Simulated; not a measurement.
# Au: density of states, LDA with spin–orbit coupling, PBEsol with spin–orbit coupling and r²SCAN with spin–orbit coupling

Gold (Au) in the cubic space group Fm3̄m, a = 4.070 Å. The same cell was run with LDA with spin–orbit coupling, PBEsol with spin–orbit coupling and r²SCAN with spin–orbit coupling. Each set counts from its own Fermi level. Curves are smoothed (Gaussian, σ = 0.1 eV).

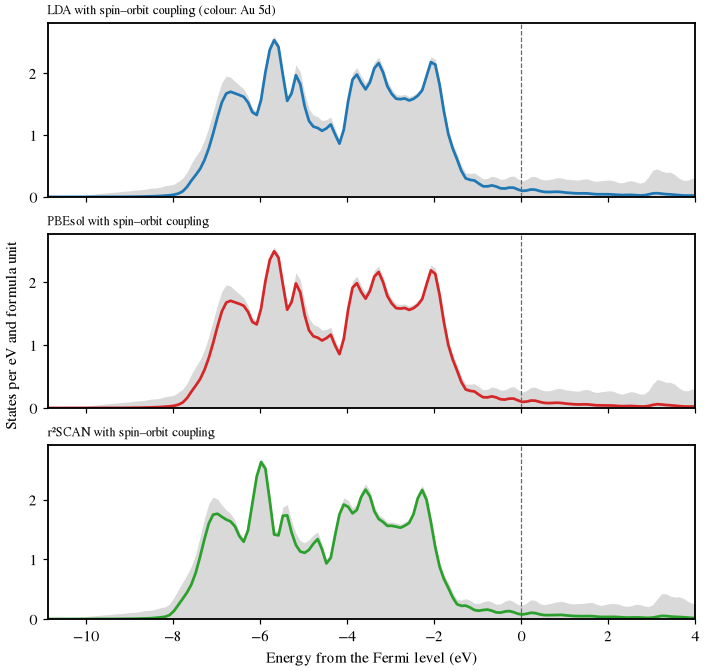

Means are taken over the group of filled bands that holds most of a shell.

| level | states at the Fermi level (per eV and formula unit) | mean energy of filled Au 5d (eV) |
| --- | --- | --- |
| LDA with spin–orbit coupling | 0.21 | −4.29 |
| PBEsol with spin–orbit coupling | 0.20 | −4.29 |
| r²SCAN with spin–orbit coupling | 0.21 | −4.56 |

Counted from the Fermi level, the filled Au 5d states lie at −4.29 eV on average with LDA with spin–orbit coupling and at −4.56 eV with r²SCAN with spin–orbit coupling.

Unless a measurement is named, the values are calculated.

Measured cost of the runs behind these results (SCF and DOS, Au, 1 atom, k-mesh 18×18×18, dense mesh 30×30×30), all on 4 threads of Intel Xeon 6975P-C (Granite Rapids), shared host:

| level | cutoff | wall time |
| --- | --- | --- |
| LDA, spin-orbit | 420 eV | 8.2 s |
| PBEsol, spin-orbit | 420 eV | 8.5 s |
| r2SCAN, spin-orbit | 500 eV | 17 s |
